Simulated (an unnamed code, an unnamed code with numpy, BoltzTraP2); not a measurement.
# BeS: |S| of holes against n = N_ionised, fitted and tested on a withheld row

The database entry behind the starting cell differs from later determinations by our own check (0.1 to 0.3 % short, probably kX units), so it need not match the best structure at ambient conditions.

System: BeS, 1 Be and 1 S in the cell, space group F-43m. Cell as run: a = 3.392, b = 3.392, c = 3.392 Å, angles 60.0, 60.0, 60.0°, 2 atoms. From the study “BeS: polar coupling, polarons and model mobilities”.

Method: DFT LDA, scalar-relativistic, plane waves, PAW (unnamed code). Settings shared by all rows: cutoff 420 eV. The relaxation-time mobilities include in-scattering, computed again from the inputs after a first pass without it. The continuum model cannot tell whether a carrier traps itself on a few atoms, as holes do in many halides and oxides. Two models stand side by side: the polaron model dresses the carrier and counts polar modes alone, while the relaxation-time model keeps the bare mass and adds acoustic and impurity scattering, so their mobilities need not agree. Hellwarth's formula also reads low where kT is well under the phonon energy, by about 3kT/2ħω. These are closed-form models on parabolic, isotropic bands, good for trends.

Parabolic valleys; elastic rates added, polar scattering with in-scattering (Rode's ladder).

The table, with one value held back:

| n = N_ionised (cm⁻³) | \|S\| of holes (μV/K) |
| --- | --- |
| 1.000e15 | 1140 |
| 1.000e16 | 945 |
| 1.000e17 | 758 |
| 1.000e18 | ? |
| 1.000e19 | 386 |
| 1.000e20 | 180 |

Choose a law, fit it, and give the withheld |S| of holes (n = N_ionised = 1.000e18 cm⁻³).

**Law.** For a non-degenerate semiconductor the Seebeck coefficient moves by (k/e) ln 10 = 198 μV/K for each decade of carriers, a straight line in log10 n. Only rows with |S| over 200 μV/K (a picked bound, near the onset of degeneracy) and past any maximum of |S| are used. In symbols, S = c0 + c1 log10 n, with |S| of holes in μV/K.

**Fit.** Least squares on 4 rows: the means are 16.75 for log10 n and 807.25 for the value; the sums about the means are Sxx = 8.75 and Sxy = -1645.75. So c1 = Sxy/Sxx = -188.09 and c0 = 807.25 − c1 × 16.75 = 3957.69.

| n = N_ionised (cm⁻³) | log10 n | computed | fit | computed − fit |
| --- | --- | --- | --- | --- |
| 1.000e15 | 15 | 1140 | 1136.3 | 3.7 |
| 1.000e16 | 16 | 945 | 948.2 | -3.2 |
| 1.000e17 | 17 | 758 | 760.2 | -2.2 |
| 1.000e19 | 19 | 386 | 384.0 | 2.0 |

The slope is -188 μV/K a decade, 95 % of the non-degenerate 198.

**Prediction.** At n = N_ionised = 1.000e18 cm⁻³, log10 n = 18, so the law predicts 572.1 μV/K. The computed value is 575 μV/K, 2.9 above the prediction (0.5 % of it). The row lies between fitted rows, so this is an interpolation. The miss is about equal to the rms residual of the fit, 2.9.

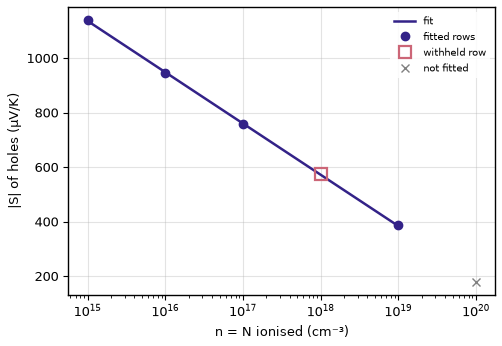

The rows, the fitted law and the withheld row.

Wall times in the study that this comes from, which may hold more runs than are used here (LDA, BeS, 2 atoms), all on 2 threads of Arm Neoverse V2, shared host:

| program | run | k-mesh | cutoff | dense mesh | runs | wall time |
| --- | --- | --- | --- | --- | --- | --- |
| unnamed code | SCF | 6×6×6 | 420 eV | – | 2 | 0.32 to 0.59 s each |
| unnamed code | cell relaxation | 8×8×8 | 420 eV | – | 2 | 1 to 2.2 s each |
| unnamed code | SCF, dense-mesh levels and bands, from a saved state | 8×8×8 | 420 eV | 24×24×24 | 1 | 4.1 s |
| unnamed code | SCF and states at listed k-points, from a saved state | 8×8×8 | 420 eV | – | 1 | 1.4 s |
| BoltzTraP2 | BoltzTraP2 interpolation and integration | – | – | 24×24×24 | 1 | 9 s |
| unnamed code | SCF and states at listed k-points | 6×6×6 | 420 eV | – | 4 | 0.5 to 0.98 s each |
| unnamed code | relaxation of atoms and states at listed k-points | 6×6×6 | 420 eV | – | 2 | 1.6 to 1.7 s each |
| unnamed code | DFPT phonons | 8×8×8 | 420 eV | – | 1 | 7.4 s |

[Hosts, paths, dates, database ids (printed as entryN), source tags and the programs' standing remarks are cut or masked in the printed files.]
